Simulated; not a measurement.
# The crystal structure of La₂GeS₅

La₂GeS₅ in the monoclinic space group P2₁/c, a = 7.570 Å, b = 12.631 Å, c = 7.822 Å and β = 101.2°. The picture shows the structure after relaxing cell and atoms with PBEsol.

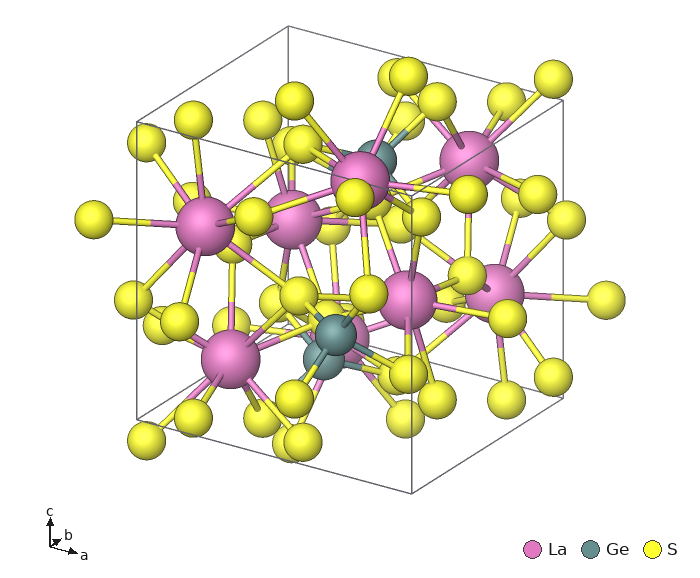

The frame is the conventional cell. Atoms beyond the cell are drawn where they complete the neighbours of those inside.

Of the 8 La atoms in the cell, 4 have nine S neighbours, 2.88–3.28 Å away, at the corners of a distorted tricapped trigonal prism. The other 4 have eight S neighbours, 2.81–3.12 Å away, at the corners of a distorted square antiprism. Around each Ge lie four S, 2.20–2.27 Å away. Taken together, the bonds run through the whole crystal in three dimensions.

The conventional cell holds 4 formula units in 733.6 Å³, which makes a density of 4.62 g/cm³. The run says nothing on whether this crystal structure is the stable one.

The run (cell relaxation, PBEsol, La2GeS5, 32 atoms, k-mesh 4×2×4, cutoff 420 eV) took 5.7 min on 4 threads of Arm Neoverse V2, shared host.
